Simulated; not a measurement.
# Monolayer H-WTe2: surface electronic structure, part 2 of 3

Aim: the bands that angle-resolved photoemission would see on monolayer H-WTe2, and the vacuum level.

DFT, PBEsol, plane-wave PAW, default files, scalar-relativistic (the session's first sound run).

So far, gap on the k-mesh (eV): step 3 (relaxation) 0.990.

### Step 4. Layer-resolved bands, DOS and potential (continued)

Peaks of A(k,E) at the labelled points: for each region the eleven nearest the zero at most, each over 6 % of that point's highest, and the highest may be left out; weight and spread sum the levels within three half widths or 0.3 eV, so near peaks share levels. Peaks of the spectral function, the first 40 of 73 rows:

```
point  weight on  E (eV)  A (1/eV)  weight near the peak  rms spread of levels (eV)
    K      total   -4.74     4.422                     2                      0.127
    K      total   -4.08     4.113                     1                          0
    K      total   -3.16     6.753                     2                      0.035
    K      total   -1.78     4.024                     1                          0
    K      total       0     4.024                     1                          0
    K      total       1     4.034                     1                          0
    K      total     2.2      4.03                     1                          0
    K      total    2.88     4.031                     1                          0
    K        top      -5     1.207                 0.524                      0.127
    K        top   -4.74     1.094                 0.524                      0.127
    K        top   -4.08     1.104                 0.268                          0
    K        top   -3.14     2.148                 0.628                      0.034
    K        top   -1.78     1.039                 0.258                          0
    K        top       0     0.384                 0.095                          0
    K        top     2.2     0.959                 0.241                          0
    K        top    2.88     0.392                 0.094                          0
    K     middle      -5     0.858                 0.481                      0.124
    K     middle   -4.74     1.259                 0.481                      0.124
    K     middle   -4.08     1.121                 0.272                          0
    K     middle    -3.2     1.975                 0.524                      0.024
    K     middle   -1.78     1.459                 0.362                          0
    K     middle       0     3.063                 0.763                          0
    K     middle       1     3.425                 0.853                          0
    K     middle     2.2     1.905                 0.468                          0
    K     middle    2.88     2.897                 0.724                          0
    Γ      total   -5.56     3.983                     1                          0
    Γ      total    -1.9     9.702                     3                      0.045
    Γ      total   -0.96       8.1                     2                          0
    Γ      total    -0.4     4.173                     1                          0
    Γ      total    3.08     8.415                     2                          0
    Γ      total     3.4     8.539                     2                          0
    Γ        top   -5.56     0.936                 0.235                          0
    Γ        top   -1.84     1.543                 0.475                      0.045
    Γ        top   -0.96     0.962                 0.235                          0
    Γ        top    -0.4     0.686                 0.166                          0
    Γ        top    3.08     2.482                 0.588                          0
    Γ        top     3.4      2.68                 0.631                          0
    Γ     middle   -5.56     1.931                 0.485                          0
    Γ     middle   -1.92     6.124                 1.638                       0.03
    Γ     middle   -0.96     4.561                  1.13                          0
```

The DOS has structure finer than the step of the table below, so its rows give means over 1 eV, whole bins alone (the curve runs from -14.8 to 5.47 eV). Peaks (eV: height): total -1.5: 6.41, -0.5: 3.98, 2.0: 4.93, 2.4: 4.44; Te 5p -4.6: 2.13, -3.6: 2.15, -1.5: 3.77, -0.9: 1.98; W 5d -1.5: 2.29, -0.5: 2.46, 2.0: 3.46, 2.4: 2.23; Te 5s -11.4: 1.75, -11.0: 2.67; W 6s -5.2: 0.311, 3.4: 0.384, 4.3: 0.728, 5.4: 0.434.

* holds the states left over by the projection beside any projected weight of its own. DOS against E, zero at the valence-band maximum; means over each step; values in states/eV/cell:

```
E (eV)  total    Te 5p     W 5d    Te 5s    W 6s    W 6p*    Te 4d
   -14      0        0        0        0       0        0        0
   -13  0.281   0.0115  0.00147    0.179  0.0887   4.0e-4   9.6e-6
   -12  0.878   0.0542   0.0206    0.671   0.127  0.00553   8.7e-5
   -11   2.47    0.104    0.228     2.06  0.0660   0.0163   2.9e-4
   -10  0.368  0.00306   0.0590    0.306  2.8e-5   5.5e-4   2.2e-5
    -9      0        0        0        0       0        0        0
    -8      0        0        0        0       0        0        0
    -7      0        0        0        0       0        0        0
    -6  0.404    0.271   0.0531   0.0161  0.0580  0.00551   1.9e-4
    -5   2.04     1.32    0.456   0.0897   0.154   0.0285  0.00113
    -4   2.29     1.45    0.556    0.144  0.0918   0.0405  0.00108
    -3   2.39     1.44    0.813   0.0610  0.0258   0.0405  0.00139
    -2   2.97     1.65     1.18   0.0600  0.0174   0.0569  0.00155
    -1   3.06     1.60     1.32   0.0463  0.0184   0.0805  0.00137
     0  0.847    0.233    0.567  0.00637  0.0157   0.0248   3.1e-4
     1  0.518    0.106    0.361  0.00346  0.0301   0.0182   2.0e-4
     2   3.92     1.13     2.45   0.0754  0.0913    0.176  0.00171
     3   1.94    0.860    0.717   0.0563   0.116    0.189  0.00109
     4   2.59     1.01    0.783   0.0806   0.278    0.439  0.00116
```

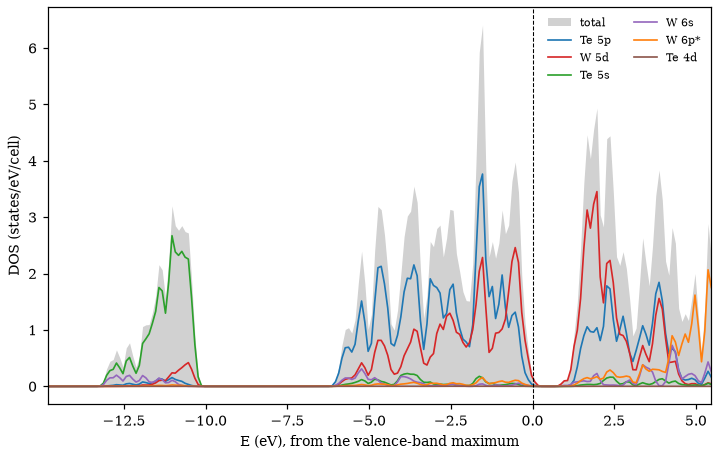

DOS, plotted against E.

This run's widths, added to any smearing of the DOS itself: Gaussian 0.15 eV, Lorentzian 0.05 eV plus 0.03 an eV of depth. Intensity against binding energy, zero at the valence-band maximum; values in % of the maximum within 13 eV:

```
binding energy (eV)  21.2 eV  100 eV  1253.6 eV  1486.7 eV  5414.7 eV
                  0     11.3    10.8       9.80       9.80       8.77
                  2     42.7    41.9       40.7       40.6       39.1
                  4     31.3    34.9       36.3       36.4       40.1
                  6     4.54    5.21       5.64       5.65       6.49
                  8    0.379   0.862      0.789      0.794       1.07
                 10     1.87    8.02       6.81       6.87       10.3
                 12        -    15.6       13.5       13.6       22.0
                 14        -   0.915      0.795      0.803       1.26
```

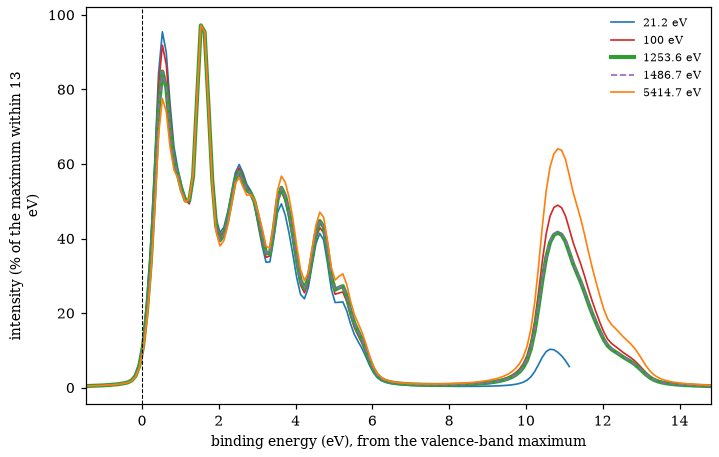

Intensity, plotted against binding energy.

Maxima picked by a test of local sharpness, so broad peaks and shoulders can be missing; peaks within 0.45 eV of a curve's cut are left out. Valence peaks, by row:

```
photon energy (eV)  binding energy (eV)  height (% of the maximum within 13 eV)  main shell  its share (%)
              21.2                10.65                                   10.37        W 5d          90.71
              21.2                5.204                                   23.28        W 5d          53.57
              21.2                4.654                                   41.59        W 5d           60.1
              21.2                3.604                                   49.55        W 5d           64.2
              21.2                2.504                                   59.96        W 5d          74.08
              21.2                1.554                                     100        W 5d          70.16
              21.2               0.5538                                   95.92        W 5d          87.18
               100                 10.8                                   48.98       Te 5s          80.72
               100                5.204                                   25.94        W 5d          44.84
               100                4.654                                   43.24        W 5d          53.93
               100                3.604                                    52.8        W 5d          56.21
               100                2.504                                   59.05        W 5d          70.16
               100                1.554                                     100        W 5d          65.45
               100               0.5538                                   92.34        W 5d          84.47
              1254                 10.8                                   41.55       Te 5s          79.34
              1254                5.204                                    27.5       Te 5p          53.13
              1254                4.654                                   44.99       Te 5p          50.07
              1254                3.604                                   53.68        W 5d          47.79
              1254                2.504                                   58.09        W 5d          61.65
              1254                1.554                                     100        W 5d          56.57
              1254               0.5538                                   85.36        W 5d          78.98
              1487                 10.8                                   41.93       Te 5s          79.51
              1487                5.204                                   27.54       Te 5p          53.04
              1487                4.654                                      45       Te 5p          50.04
              1487                3.604                                   53.71        W 5d          47.76
              1487                2.504                                   58.07        W 5d          61.66
              1487                1.554                                     100        W 5d          56.56
              1487               0.5538                                   85.36        W 5d          78.98
              5415                10.85                                    64.2       Te 5s          87.91
              5415                5.204                                   30.77       Te 5p           56.2
              5415                4.654                                   47.42       Te 5p          56.22
              5415                3.654                                   56.87       Te 5p          50.66
              5415                2.504                                   56.67        W 5d          52.78
              5415                1.554                                     100       Te 5p          47.85
              5415               0.5538                                   78.14        W 5d          72.07
```

From the valence-band maximum. The planar mean, electrostatic potential by z:

```
z (Å)  planar mean, electrostatic potential (eV)
    0                                       4.83
    2                                       4.83
    4                                       4.83
    6                                       3.87
    8                                      -3.85
   10                                      -6.28
   12                                     -0.212
   14                                       4.81
   16                                       4.83
   18                                       4.83
```

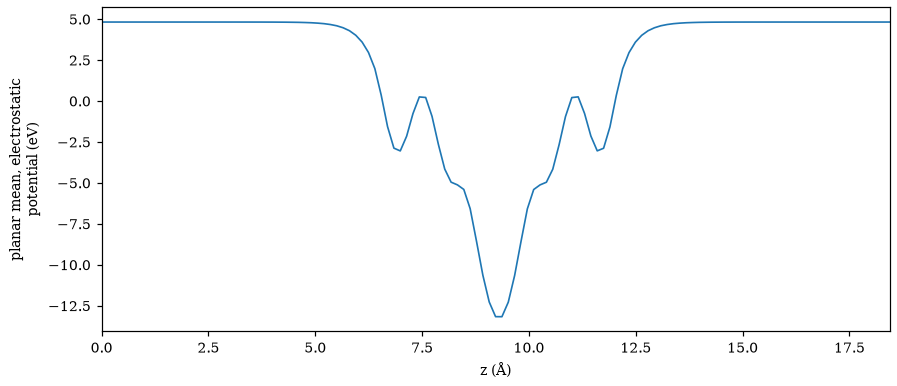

Planar mean, electrostatic potential against z.

Shapes are the site's partial DOS without matrix elements, which overweights lines from ligand s bands. The intensity, W L-beta5 by emission energy less the core level's binding energy, zero at the valence-band maximum; read off at these points:

```
emission energy less the core level's binding energy (eV)  intensity, W L-beta5 (% of the unpolarised maximum)
                                                    -14.0                                                 8.77
                                                    -13.0                                                 11.2
                                                    -12.0                                                 14.3
                                                    -11.0                                                 17.3
                                                    -10.0                                                 19.5
                                                     -9.0                                                 21.8
                                                     -8.0                                                 26.2
                                                     -7.0                                                 34.0
                                                     -6.0                                                 46.1
                                                     -5.0                                                 61.7
                                                     -4.0                                                 78.2
                                                     -3.0                                                 92.4
                                                     -2.0                                                 99.8
                                                     -1.8                                                100.0
                                                     -1.0                                                 95.3
                                                      0.0                                                 78.1
                                                      1.0                                                 56.4
```

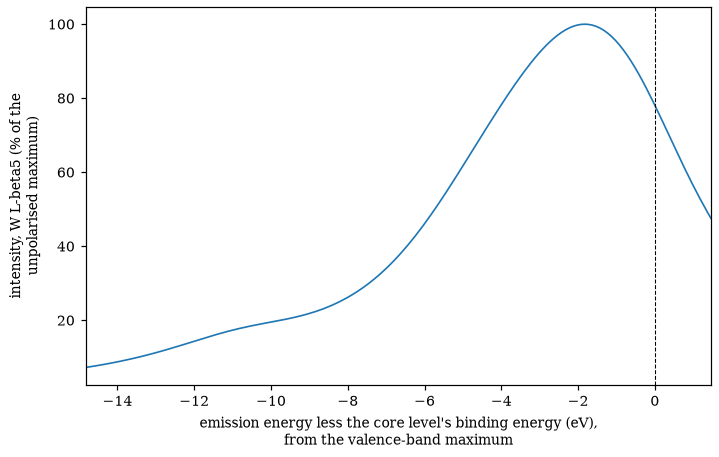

Intensity, W L-beta5 against emission energy less the core level's binding energy.

Sums over each group's atoms; left-over states aren't shared out by site. Site centres, by row:

```
  group  element  shell  occupied states  centre of occupied part (eV)  centre up to the window's top (eV)
layer 1       Te     5s            1.818                        -10.29                              -9.435
layer 1       Te     5p             4.07                        -3.063                              -1.336
layer 1       Te     4d         0.003716                        -3.235                             -0.9375
layer 2        W     6s           0.6627                        -7.564                              -1.563
layer 2        W     5d            5.252                        -2.683                             -0.3517
layer 3       Te     5s            1.818                        -10.29                              -9.435
layer 3       Te     5p             4.07                        -3.063                              -1.336
layer 3       Te     4d         0.003716                        -3.235                             -0.9375
```

Window up to 5.5 eV. Shell moments, by row:

```
element  shell  occupied states an atom  centre of occupied part (eV)  rms width of occupied part (eV)  centre up to the window's top (eV)  rms width up to the window's top (eV)
     Te     5s                    1.818                        -10.29                            2.611                              -9.435                                  4.165
     Te     5p                     4.07                        -3.063                            1.943                              -1.336                                   3.23
      W     6s                   0.6627                        -7.564                            4.059                              -1.563                                  6.413
      W    6p*                      0.3                        -3.006                             2.78                               3.468                                  2.844
      W     5d                    5.252                        -2.683                            2.488                             -0.3517                                  3.208
```

Shapes are the site's partial DOS without matrix elements, which overweights lines from ligand s bands. Emission peaks, by row:

```
     line  energy (eV)  height (%)
W L-beta5       -1.804         100
```

The broadened DOS, unweighted empty DOS by E, zero at the valence-band maximum; read off at these points:

```
E (eV)  broadened DOS, unweighted empty DOS (states/eV/cell)
 -0.93                                                     0
 -0.63                                                     0
 -0.23                                                     0
 -0.03                                                     0
  0.07                                                1.7e-5
  0.47                                               0.00437
  0.77                                                0.0633
  1.07                                                 0.467
  1.47                                                  2.50
  1.77                                                  3.91
  1.87                                                  4.02
  2.17                                                  3.77
  2.47                                                  3.20
  2.87                                                  1.93
  3.17                                                  1.66
  3.47                                                  2.20
  3.87                                                  2.91
  4.17                                                  2.49
  4.57                                                  1.60
  4.87                                                  1.43
```

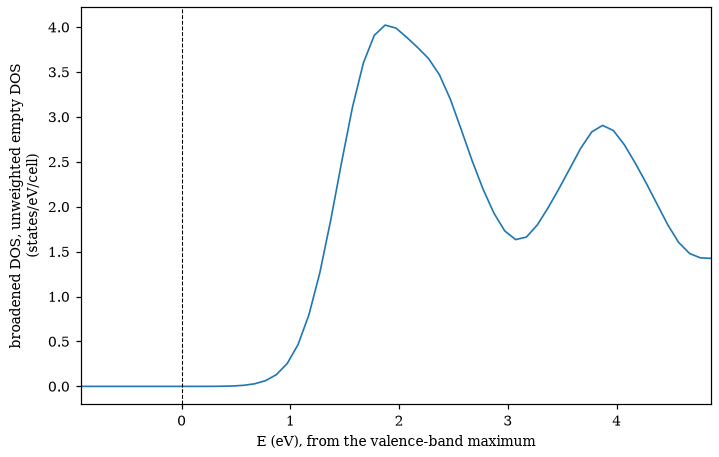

Broadened DOS, unweighted empty DOS, plotted against E.

Recipe: projected DOS times atomic cross section and asymmetry factor (unpolarised light, 54.7° from the beam), occupied states only, Fermi edge at 300 K, a Lorentzian width of 0.05 eV growing by 0.03 eV per eV of binding energy, and a resolution of 0.15 eV. Each atom is damped by exp[−depth/(λ cos θ)], θ = 0° from the normal, λ from the universal curve. Curves are cut 10 eV under the photon energy, above any shell that the free atom's threshold puts out of reach, or at the lower edge of the window: 11.2 eV at 21.2 eV, 14.9 eV at 100 eV, 14.9 eV at 1253.6 eV, 14.9 eV at 1486.7 eV and 14.9 eV at 5414.7 eV. A star in tables and legends marks shells that hold the states left over by the projection (1.3 % of the filled ones), a stand-in for orbitals that the files don't project on. Matrix elements of the solid and inelastic losses aren't modelled, nor non-dipole terms, which matter above 3 keV.

Share of each shell in the spectrum's area (%), by photon energy:

```
shell  21.2 eV  100 eV  1253.6 eV  1486.7 eV  5414.7 eV
Te 5s      0.2    21.9       18.9       19.1       28.7
Te 5p     28.1    23.5       31.9       31.8       33.6
 W 6s      0.0     0.8        1.0        1.0        1.8
 W 5d     71.5    53.2       47.8       47.7       35.5
```

Cross sections used, in Mb an electron:

```
shell  21.2 eV  100 eV  1253.6 eV  1486.7 eV  5414.7 eV
Te 5s    0.034   0.042     0.0011     8.4e-4     7.4e-5
Te 5p      1.4   0.020     8.5e-4     6.2e-4     3.9e-5
 W 6s    0.033  0.0091     3.2e-4     2.4e-4     2.6e-5
 W 5d      5.5   0.074     0.0020     0.0015     6.4e-5
```

Regions along c: top from 10.6 to 15.1 Å, middle from 8.4 to 10.2 Å.

States with weight above 0.08 nearest the zero at K of the zone, within the window kept, -5.9 to 3.9 eV (levels that the program groups as degenerate share a row):

```
E (eV)  weight, total  weight, top  weight, middle
 -5.00           1.00         0.28            0.19
 -4.74           1.00         0.24            0.29
 -4.08           1.00         0.27            0.27
 -3.20           1.00         0.25            0.45
 -3.13           1.00         0.38            0.07
 -1.79           1.00         0.26            0.36
  0.00           1.00         0.10            0.76
  0.99           1.00         0.02            0.85
  2.21           1.00         0.24            0.47
  2.88           1.00         0.09            0.72
```

States with weight above 0.08 nearest the zero at Γ of the zone, within the window kept, -5.9 to 3.9 eV (levels that the program groups as degenerate share a row):

```
E (eV)  weight, total  weight, top  weight, middle
 -5.56           1.00         0.23            0.48
 -1.92           2.00         0.16            1.46
 -1.83           1.00         0.32            0.18
 -0.97           2.00         0.23            1.13
 -0.41           1.00         0.17            0.46
  3.08           2.00         0.59            0.52
  3.40           2.00         0.63            0.54
```

States with weight above 0.08 nearest the zero at M of the zone, within the window kept, -5.9 to 3.9 eV (levels that the program groups as degenerate share a row):

```
E (eV)  weight, total  weight, top  weight, middle
 -4.72           1.00         0.34            0.14
 -3.61           1.00         0.22            0.49
 -2.51           1.00         0.18            0.43
 -1.69           1.00         0.29            0.30
 -0.95           1.00         0.14            0.58
 -0.59           1.00         0.29            0.22
  1.70           1.00         0.04            0.88
  2.03           1.00         0.04            0.83
  2.96           1.00         0.27            0.36
  3.51           1.00         0.21            0.41
```

The largest force component on a free atom is 0.059 eV/Å, a little over the usual target of 0.03 eV/Å.

The run (SCF, states at listed k-points, fields at the nuclei and DOS, PBEsol, Te2W, 3 atoms, k-mesh 12×12×1, cutoff 420 eV) took 20 s on 2 threads of Arm Neoverse V2, shared host.

(Part 2 of 3 ends here.)

[Logs are printed without paths, hosts, clocks, repeated set-up lines and the standing remarks that a program may print on its own settings, such as how far it seeks lower states.]

[Hosts, paths, dates, database ids (printed as entryN), source tags and the programs' standing remarks are cut or masked in the printed files.]

[Maps of the electrostatic potential energy from the program leave out the sawtooth potential of an applied field or a dipole correction, so their vacuum need not be flat; work functions include it.]
